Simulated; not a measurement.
Single-point calculation, with input and output: Al₂Au

System: Al₂Au (Fm-3m, 3 atoms in the cell).
Method: DFT, PBEsol, plane waves, PAW, spin-polarised.

The structure derives from an entry of the Crystallography Open Database. Figures and captions count atoms from 1; the log counts them from 0 in places.

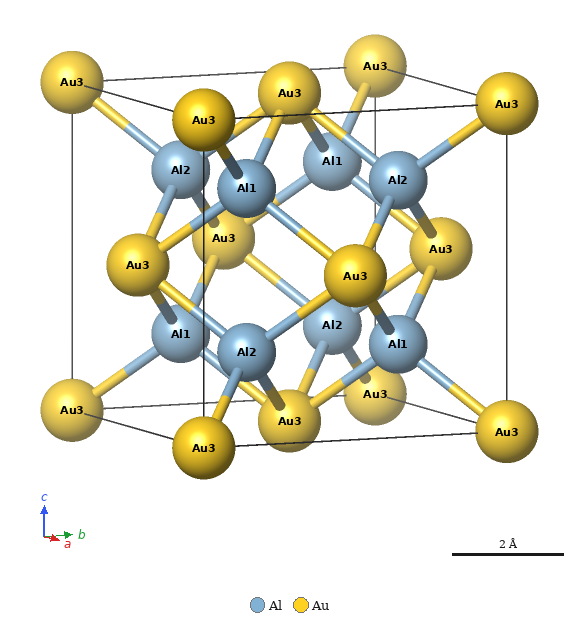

Figure 1. The structure (ball-and-stick view of the cell 4 times as large as that of the calculation, set on its symmetry axes, seen slightly off an axis; atoms are numbered from 1 in the order of the input). An atom can appear more than once, as a periodic image. Near neighbours in the periodic cell (some may lie outside the picture): Al has 4 Au at 2.60 Å; Au has 8 Al at 2.60 Å.

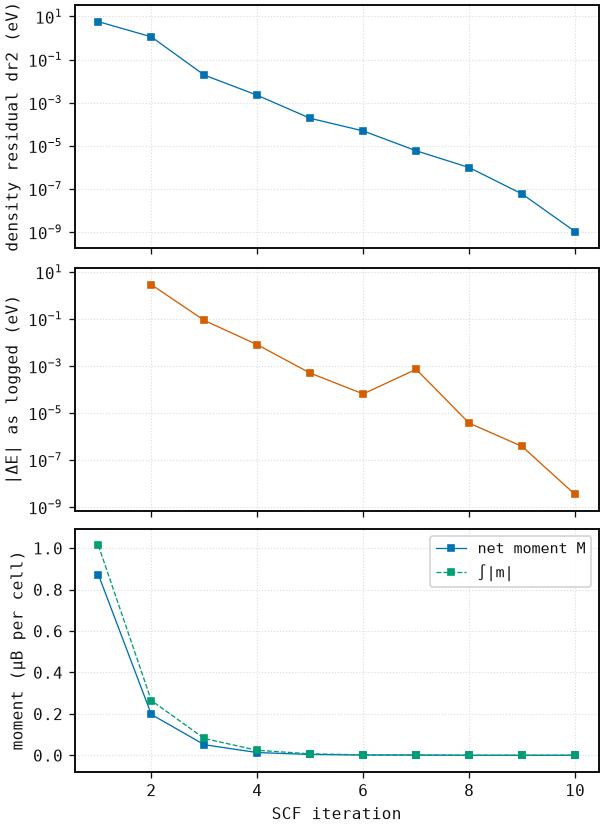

Figure 2. Convergence of the self-consistent field: density residual dr2, size of the energy change and magnetic moment against the SCF iteration. The residual falls at every step. The net moment goes from 0.9 to 0.0 μB per cell, and ∫|m| falls to zero.

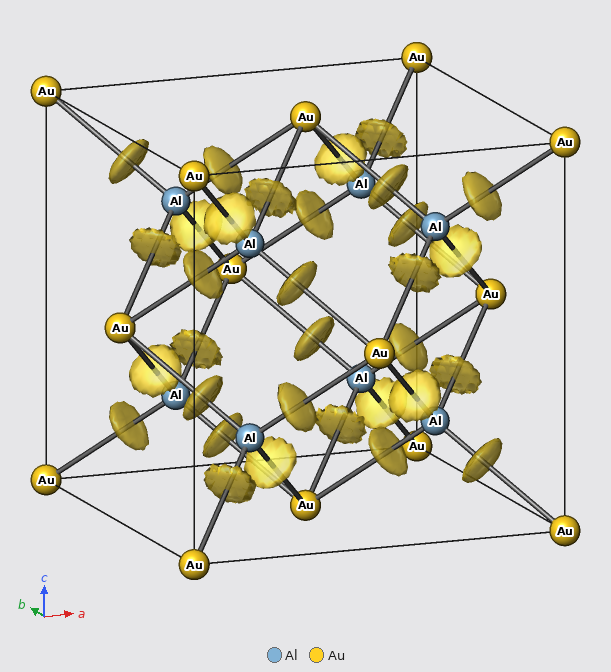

Figure 3. Isosurface of the electron localisation function at 0.65 (yellow), seen slightly off an axis. Core shells and regions of very low density are left out. Sticks mark near contacts. The outline is the cell set on symmetry axes. Along the contacts the grid gives the following. Al–Au (2.60 Å): the ELF is about 0.50 at the midpoint. The fields are those of the smooth PAW valence density.

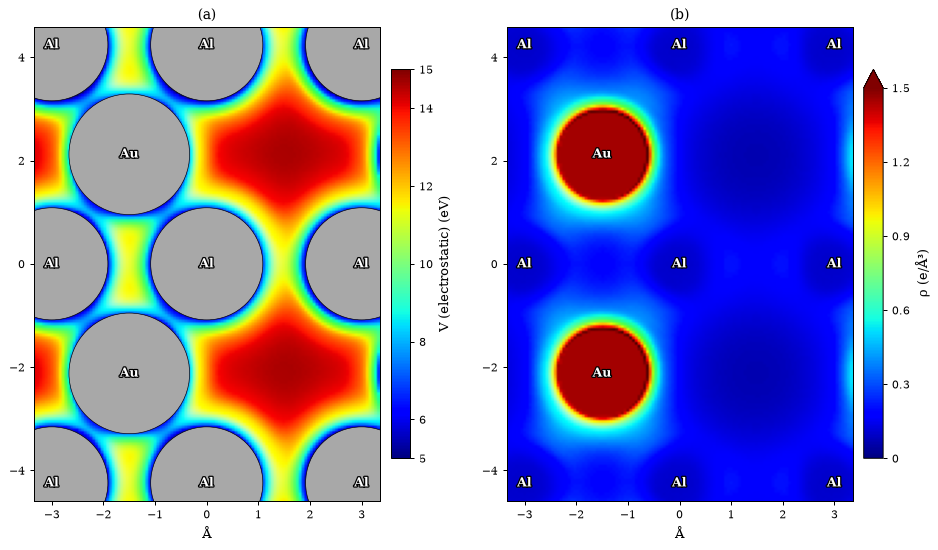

Figure 4. (a) electrostatic potential (local pseudopotential plus Hartree) felt by an electron; (b) valence charge density (pseudo) on the (011) plane of the conventional cell. Grey discs, where drawn, cover atomic cores. Atoms in the plane: Al and Au. Al–Au (2.60 Å): ρ is about 0.41 e/Å³ halfway. Away from the nuclei the density in this plane falls to 0.02 e/Å³ at its lowest. Outside the cores the potential energy rises away from the atoms and is highest about 2.6 Å from the nearest atoms; outside the discs it spans about 9 eV, and its zero is arbitrary.

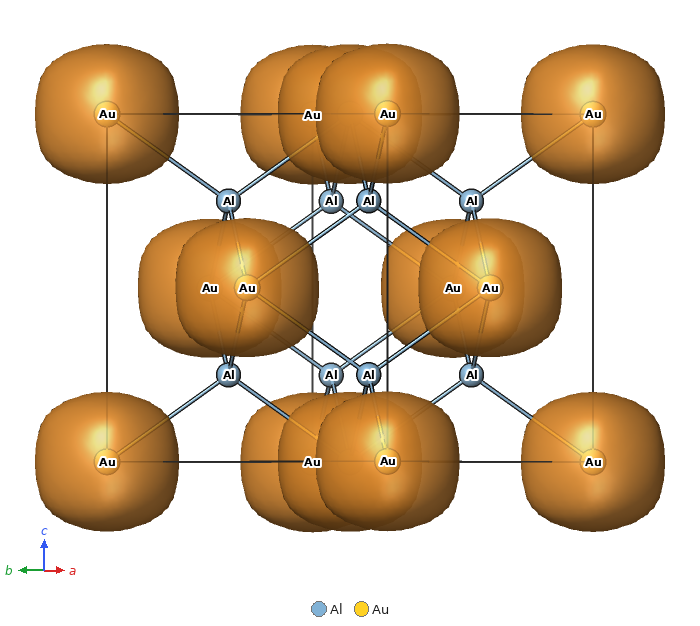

Figure 5. Isosurface of the valence pseudo-density at 0.4 e/Å³ (orange), seen at an oblique angle. Sticks mark near contacts. The outline is the cell set on symmetry axes. At this value the density breaks into separate islands; it holds about 70 % of the electrons treated as valence (semicore included). It is pinched off along the Al–Au (2.60 Å) contacts. On the grid the lowest density along these lines, outside the cores, is 0.29 e/Å³ (Al–Au, 2.60 Å).

The input that produced these results follows, with the program's output.

Input:
```yaml
crystal:
  lattice:
    - [0.0, 3.0, 3.0]
    - [3.0, 0.0, 3.0]
    - [3.0, 3.0, 0.0]
  atoms:
    - { symbol: Al, position: [0.25, 0.25, 0.25], spin: 3.0 }
    - { symbol: Al, position: [0.75, 0.75, 0.75], spin: 3.0 }
    - { symbol: Au, position: [0.0, 0.0, 0.0], spin: 2.0 }
basis:
  ecutwfc: 420
  ecutrho_ratio: 4
kpoints:
  mp_grid: { grid: [10, 10, 10] }
hamiltonian:
  xc: pbesol
scf:
  occupations: { method: gaussian, width: 0.05 }
  mixing: { algorithm: msr1, beta: 0.9, ndim: 8 }
output:
  forces: true
  stress: true
  write_density: true
  write_potential: true
  elf: true
  volumetric_format: npy
magnetization:
  spin_polarized: true
```

Launch command:
```bash
dft run input.yaml --threads 4 --pin off --max-ram 9216MiB --backend cpu --events-out ev --progress --plain --runs-dir out
```

Log:
```
Engine: dft, aarch64-unknown-linux-gnu
Pseudopotentials: kind: paw
Pseudopotential: Al, paw, valence charge 3, recommended cutoff 420 eV (normal), Al.paw
Pseudopotential: Au, paw, valence charge 19, recommended cutoff 420 eV (normal), Au.paw
Functional definition: PBEsol
  exchange = pbesol_x
  correlation = pbesol_c
Crystal: 3 atoms, lattice volume = 54.000 Å³
Basis set: ecut = 420 eV, 1067 PW (Γ), exchange–correlation on 60×60×60 points (8 copies of the dense FFT grid, shifted against one another)
Bands: 21, of which v1, the nominal top of the filled ones, is band 13 counted from 1 (12 counted from 0)
Symmetry: 48 space group operations
Space group: Fm-3m (ITA 225), of the structure as read, at distance tolerance 3.8e-5 Å
Magnetic group: BNS 225.116 (UNI 1618), of the structure as read, at distance tolerance 3.8e-5 Å
k-points: 47 of 1000
Non-local potential: Al, projectors of the file, l = 0: 2, l = 1: 2, l = 2: 1
Non-local potential: Au, projectors of the file, l = 0: 3, l = 1: 2, l = 2: 2, l = 3: 1
PAW form: soft (Blöchl's): semilocal exchange-correlation on the pseudo side does not see the compensation charge
PAW frozen core: Al, regenerated for the run's functional, and the local potential with it (the file was generated under x = pbe(κ = 0.804, μ = 0.2195149727645171), c = pbe(β = 0.06672455060314922))
PAW frozen core: Au, regenerated for the run's functional, and the local potential with it (the file was generated under x = pbe(κ = 0.804, μ = 0.2195149727645171), c = pbe(β = 0.06672455060314922))
PAW one-centre angular grid: Al, 110 points (default); XC on 64 Gauss nodes
PAW one-centre angular grid: Au, 590 points (default); XC on 64 Gauss nodes
Initial density: superposition of atomic densities (chi_scale 0.1, normalization cell, long waves kept (reshape's long-wave potential 0.00 eV rms))
Starting moments: Σ|m| = 8 μB on 3 of 3 sites
Initial wavefunctions: pseudopotential atomic-orbital guess
Functional: x = pbesol(κ = 0.804, μ = 0.12345679012345678), c = pbesol(β = 0.046)
SCF iter   1: F=—  HF=-14054.751340 eV  |F-HF|=—  |Δ(HF+E_count)|=         —  Δρ=1.24e-1 (↑1.24e-1 ↓7.30e-2)  dr2=5.71e0  dr2_m=4.02e0  M=0.872 μB ∫|m|=1.013 μB  β_m=0.90  ethr=3.10e-3  ⟨swp⟩=6.7  Hψ=10213  notcnv=0
preconditioner: auto → Kerker (q_TF=auto, 2.400 Å⁻¹)  [metal: Δε(μ)=0.043 eV  Ē_g=11.087 eV  σ=0.050 eV  W_gap=0.42  n_scr=14 (ndim 8)  ℏωp=20.8 eV  f_vac=0.000  D(μ)=0.77/eV (n_scr^D=0)]
spin=Collinear: Kerker preconditioning applied to the charge; magnetization (m = ρ↑ − ρ↓) channel mixes plain (no charge-response kernel on spin).
SCF iter   2: F=—  HF=-14057.628259 eV  |F-HF|=—  |Δ(HF+E_count)|=    2.88e0  Δρ=3.02e-2 (↑2.29e-2 ↓3.02e-2)  dr2=1.13e0  dr2_m=8.62e-2  M=0.197 μB ∫|m|=0.264 μB  β_m=0.90  ethr=3.10e-3  ⟨swp⟩=3.0  Hψ=4973  notcnv=0  defer=222
SCF iter   3: F=—  HF=-14057.542167 eV  |F-HF|=—  |Δ(HF+E_count)|=   8.61e-2  Δρ=4.78e-3 (↑3.64e-3 ↓4.78e-3)  dr2=1.89e-2  dr2_m=4.36e-3  M=0.051 μB ∫|m|=0.081 μB  β_m=0.90  ethr=3.10e-3  ⟨swp⟩=2.0  Hψ=4480  notcnv=0  defer=220
SCF iter   4: F=—  HF=-14057.550161 eV  |F-HF|=—  |Δ(HF+E_count)|=   7.99e-3  Δρ=1.40e-3 (↑1.40e-3 ↓1.08e-3)  dr2=2.19e-3  dr2_m=4.03e-4  M=0.013 μB ∫|m|=0.024 μB  β_m=0.90  ethr=7.57e-5  ⟨swp⟩=2.3  Hψ=3146  notcnv=0  defer=220
SCF iter   5: F=—  HF=-14057.550654 eV  |F-HF|=—  |Δ(HF+E_count)|=   4.92e-4  Δρ=5.31e-4 (↑2.43e-4 ↓5.31e-4)  dr2=1.86e-4  dr2_m=4.12e-5  M=0.004 μB ∫|m|=0.007 μB  β_m=0.90  ethr=8.76e-6  ⟨swp⟩=2.5  Hψ=2718  notcnv=0  defer=220
Mixer restart at iter 5: flushing history
spin-set hold released at iteration 5 (site moments contracting): the magnetisation degrees of freedom join the quasi-Newton model from the next iteration; the mixer history was flushed
SCF iter   6: F=—  HF=-14057.550718 eV  |F-HF|=—  |Δ(HF+E_count)|=   6.42e-5  Δρ=1.96e-4 (↑1.96e-4 ↓1.05e-4)  dr2=4.84e-5  dr2_m=4.17e-6  M=0.001 μB ∫|m|=0.002 μB  β_m=0.83  ethr=7.43e-7  ⟨swp⟩=2.0  Hψ=2786  notcnv=0  defer=220
SCF iter   7: F=—  HF=-14057.550003 eV  |F-HF|=—  |Δ(HF+E_count)|=   7.15e-4  Δρ=8.01e-5 (↑4.19e-5 ↓8.01e-5)  dr2=5.79e-6  dr2_m=1.10e-6  M=0.001 μB ∫|m|=0.001 μB  β_m=0.92  ethr=1.94e-7  ⟨swp⟩=2.9  Hψ=3039  notcnv=0  defer=220
SCF iter   8: F=—  HF=-14057.550007 eV  |F-HF|=—  |Δ(HF+E_count)|=   3.66e-6  Δρ=1.69e-5 (↑1.43e-5 ↓1.69e-5)  dr2=9.66e-7  dr2_m=2.06e-8  M=0.000 μB ∫|m|=0.000 μB  β_m=0.96  ethr=2.32e-8  ⟨swp⟩=2.1  Hψ=2502  notcnv=0  defer=220
iter 9 did not close the SCF: its close was put off for a magnetic moment that had not settled (scf_convergence_deferred on its scf_iter line)
SCF iter   9: F=-14057.550007 eV  HF=-14057.550007 eV  |F-HF|=2.01e-8  |Δ(HF+E_count)|=   3.73e-7  Δρ=5.04e-6 (↑5.04e-6 ↓3.56e-6)  dr2=5.70e-8  dr2_m=3.48e-10  M=-0.000 μB ∫|m|=0.000 μB  β_m=0.98  ethr=4.00e-10  ⟨swp⟩=11.6  Hψ=13027  notcnv=0
SCF iter  10: F=-14057.550007 eV  HF=-14057.550007 eV  |F-HF|=6.88e-10  |Δ(HF+E_count)|=   3.35e-9  Δρ=6.43e-7 (↑5.80e-7 ↓6.43e-7)  dr2=1.03e-9  dr2_m=1.35e-11  M=-0.000 μB ∫|m|=0.000 μB  ethr=2.28e-10  ⟨swp⟩=5.2  Hψ=9083  notcnv=0
SCF 1 converged in 10 iterations: F = -14057.550007 eV  dr2 = 1.03e-9
  greatest PAW one-centre occupation: 1.001 electrons in one spin orbital (limit 2), on the Au atom at site 2 (counted from 0), in its partial waves of l = 0
WARN: the starting moments were not kept: the SCF closed with an absolute magnetisation of 4.7e-6 μB, where they sum to 8 μB in size (3 sites). That is at most 0.1 of that sum. Measured as dr2_m measures the in/out step, that magnetisation stands 1.4e-12 eV from none, at or under the dr2_threshold of 1.0e-7 eV: it is no larger than a step whose dr2_m would equal this threshold. The system may hold no moment; this SCF shows only that its start led to no more than that. To try another start: raise the starting moments (crystal.atoms[].spin, magnetization.per_species, magnetization.initial_magnetization, or on a non-collinear deck that types none of these the spinor_matrix: blocks that start its atoms; where the total moment is fixed, keep their sum and leave initial_magnetization as it is; typed ones take the place of any that the run laid by itself, positive ones on a crystal's lanthanoids without a Hubbard term where scf.initial_density.shell_occupations: [] is typed) or, if the notice of its spin-set hold's release reads "site moments contracting" or "site moments show no strong build", lengthen the hold (scf.mixing.spin_hold: { on: { confirm: 4 } }). Each may lead to a state that holds a moment. A second SCF, from the converged charge density, with the starting moments and any scf.initial_density.shell_occupations laid on it anew, would have followed, and was not run: the deck does not ask for one (magnetization.retry_lost_moments is false, the default). To let it run, set magnetization.retry_lost_moments: true and run the deck again, where that key's refused combinations let it; where memory then withholds it, that run's warning says so.
SCF converged after 10 iterations
Magnetization: -0.0000 μB (12.5000 up, 12.5000 down)
Absolute magnetization: 0.0000 μB (∫|ρ↑−ρ↓|, with the PAW one-centre terms)
Spin contamination: 0.0000 ħ² per cell (⟨S²⟩ above its minimum at these occupations)
Per-site moments (μB) at R_I (Å): [(-3.736331367073984e-7, 1.0717064371832428), (-3.736331367166273e-7, 1.0717064371832428), (5.4682628128641694e-8, 1.0717064371832428)]
Free energy (F): -14057.550007 eV
Harris-Foulkes:  -14057.550007 eV  (|F-HF|=6.88e-10)
Internal energy: -14057.549170 eV  (E = F + TS)
E sigma→0 (E₀):  -14057.549589 eV
Entropy (-TS):   -0.000837 eV (-0.279 meV/atom)
Fermi energy:    11.147765 eV
--- Per-component energies (eV) ---
  E_band       = -377.215062
  E_kinetic    = 650.447982
  E_local      = -2968.223087  (includes V_loc(G=0)·N_el)
  E_nonlocal   = 91.994325
  E_hartree    = 1275.561607
  E_xc         = -307.390215
  E_vxc        = -335.715954  (∫ρ·V_xc dr)
  E_paw        = -10472.203038  (= ΣΔE_a)
  E_vpaw       = -366.840947  (= ΣTr[D̂ρ^β])
  E_aug_tail   = 0.001364  (compensation charges beyond the density's cutoff)
  E_ewald      = -2328.085865
  E_core_change = 0.347757  (= ΣΔE_core)
  E_smearing   = -0.000837  (= −TS)
  E_closure    = 0.000000  (closes the sum)
  Σ components = -14057.550007   (vs F -14057.550007, Δ=0.00e0)
--- Forces (eV/Å), atoms counted from 1 ---
  atom   1  Al    -0.00000000     0.00000000     0.00000000
  atom   2  Al    -0.00000000     0.00000000    -0.00000000
  atom   3  Au    -0.00000000     0.00000000     0.00000000
  max |Σ_I F_I| component: 2.78e-17 eV/Å
--- Stress (GPa, compression-positive) ---
        0.260883       0.000000       0.000000
       -0.000000       0.260883       0.000000
        0.000000      -0.000000       0.260883
  P = ⅓ Tr σ = 0.2609 GPa (2.609 kbar)
--- Band table (eV; the first three rows and the last of 94) ---
  k-point 0 ↑: bands = ["-96.0624", "-47.4089", "-47.4089", "-47.4089", "0.5944", "4.5602", "4.5602", "4.5602", "5.5222", "5.5222", "13.4169", "14.0784", "14.0784", "14.0784", "15.0874", "15.0874", "15.0874", "16.8763", "16.8763", "16.8763", "17.6931"]
  k-point 1 ↑: bands = ["-96.0624", "-47.4090", "-47.4090", "-47.4090", "0.7257", "4.5170", "4.5933", "4.5933", "5.5151", "5.5151", "12.2435", "13.5858", "13.5858", "13.6110", "15.6207", "15.6207", "16.2089", "16.5578", "16.5578", "16.6108", "18.6834"]
  k-point 2 ↑: bands = ["-96.0624", "-47.4093", "-47.4090", "-47.4090", "1.1088", "4.4168", "4.6738", "4.6738", "5.5101", "5.5101", "10.1269", "12.8494", "12.8494", "13.8249", "15.7165", "15.7165", "16.0003", "16.8995", "16.8995", "17.1170", "21.0990"]
  k-point 46 ↓: bands = ["-96.0624", "-47.4098", "-47.4096", "-47.4093", "4.0201", "4.2479", "4.5900", "5.1648", "5.3726", "5.9579", "6.6751", "7.6156", "8.9650", "14.4786", "15.3626", "16.1499", "17.4809", "20.4302", "21.9286", "22.3349", "22.4187"]
```

File rho_z.tsv:
```
# z_ang	rho[e/angstrom^3]	rho_spin[e/angstrom^3]
# format = dft-planar-average/11
# lattice	0.000000000	3.000000000	3.000000000
# lattice	3.000000000	0.000000000	3.000000000
# lattice	3.000000000	3.000000000	0.000000000
# sites	3
# site	13	1.500000000	1.500000000	1.500000000
# site	13	4.500000000	4.500000000	4.500000000
# site	79	0.000000000	0.000000000	0.000000000
0.000000	1.209454e0	-6.972610e-8
0.141421	1.169729e0	-8.025332e-8
0.282843	1.059537e0	-1.043101e-7
0.424264	9.005824e-1	-1.260281e-7
0.565685	7.209414e-1	-1.338360e-7
0.707107	5.481032e-1	-1.271307e-7
0.848528	4.018843e-1	-1.099639e-7
0.989949	2.955268e-1	-7.989608e-8
1.131371	2.304680e-1	-3.191109e-8
1.272792	1.926762e-1	2.923742e-8
1.414214	1.685817e-1	9.008233e-8
1.555635	1.538046e-1	1.361362e-7
1.697056	1.457970e-1	1.555653e-7
1.838478	1.418266e-1	1.465100e-7
1.979899	1.402854e-1	1.242578e-7
2.121320	1.399471e-1	1.128919e-7
2.262742	1.402854e-1	1.242578e-7
2.404163	1.418266e-1	1.465100e-7
2.545584	1.457970e-1	1.555653e-7
2.687006	1.538046e-1	1.361362e-7
2.828427	1.685817e-1	9.008233e-8
2.969848	1.926762e-1	2.923742e-8
3.111270	2.304680e-1	-3.191109e-8
3.252691	2.955268e-1	-7.989608e-8
3.394113	4.018843e-1	-1.099639e-7
3.535534	5.481032e-1	-1.271307e-7
3.676955	7.209414e-1	-1.338360e-7
3.818377	9.005824e-1	-1.260281e-7
3.959798	1.059537e0	-1.043101e-7
4.101219	1.169729e0	-8.025332e-8
```

File v_z.tsv:
```
# z_ang	v_es[eV]	v_tot_up[eV]	v_tot_dn[eV]
# format = dft-planar-average/11
# xc	pbesol
# density_cutoff_ev	1680
# datasets	Al=:simpson_from_first_knot:soft:shift=-732380	Au=:simpson_from_first_knot:soft:shift=-1073664
# lattice	0.000000000	3.000000000	3.000000000
# lattice	3.000000000	0.000000000	3.000000000
# lattice	3.000000000	3.000000000	0.000000000
# sites	3
# site	13	1.500000000	1.500000000	1.500000000
# site	13	4.500000000	4.500000000	4.500000000
# site	79	0.000000000	0.000000000	0.000000000
0.000000	3.651371e-1	-1.246081e1	-1.246081e1
0.141421	3.999328e-1	-1.235589e1	-1.235590e1
0.282843	5.932206e-1	-1.199894e1	-1.199895e1
0.424264	1.115787e0	-1.126654e1	-1.126654e1
0.565685	2.052378e0	-1.005290e1	-1.005290e1
0.707107	3.344544e0	-8.395296e0	-8.395297e0
0.848528	4.825996e0	-6.476410e0	-6.476410e0
0.989949	6.261174e0	-4.568919e0	-4.568917e0
1.131371	7.415748e0	-2.939312e0	-2.939308e0
1.272792	8.180574e0	-1.720028e0	-1.720023e0
1.414214	8.651005e0	-8.337119e-1	-8.337037e-1
1.555635	8.992894e0	-1.092488e-1	-1.092383e-1
1.697056	9.316038e0	5.467892e-1	5.468021e-1
1.838478	9.669248e0	1.114835e0	1.114849e0
1.979899	9.986279e0	1.509681e0	1.509695e0
2.121320	1.011866e1	1.652253e0	1.652267e0
2.262742	9.986279e0	1.509681e0	1.509695e0
2.404163	9.669248e0	1.114835e0	1.114849e0
2.545584	9.316038e0	5.467892e-1	5.468021e-1
2.687006	8.992894e0	-1.092488e-1	-1.092383e-1
2.828427	8.651005e0	-8.337119e-1	-8.337037e-1
2.969848	8.180574e0	-1.720028e0	-1.720023e0
3.111270	7.415748e0	-2.939312e0	-2.939308e0
3.252691	6.261174e0	-4.568919e0	-4.568917e0
3.394113	4.825996e0	-6.476410e0	-6.476410e0
3.535534	3.344544e0	-8.395296e0	-8.395297e0
3.676955	2.052378e0	-1.005290e1	-1.005290e1
3.818377	1.115787e0	-1.126654e1	-1.126654e1
3.959798	5.932206e-1	-1.199894e1	-1.199895e1
4.101219	3.999328e-1	-1.235589e1	-1.235590e1
```

Key numbers:

```tsv
quantity	value
outcome	converged
space group (tolerance 0.01 Å)	Fm-3m (225)
electrons treated	25
free energy	−14057.5500 eV
Fermi energy	11.148 eV
net moment of the cell	0.00 μB
integrated absolute moment	0.00 μB
pressure	0.26 GPa
largest force (length of the vector)	under 0.001 eV/Å
hardware	4 threads of Arm Neoverse V2, 24 GiB of memory available, shared host
wall time	2 s (CPU time 7 s)
peak memory	0.38 GiB
```

Notes:

Settings chosen away from the usual ones: magnetization = {"spin_polarized": true}, scf.mixing.algorithm = "msr1", scf.mixing.beta = 0.9, scf.mixing.ndim = 8. The program warns: some starting moments were not kept. Spin–orbit coupling is left out, which matters for Au.
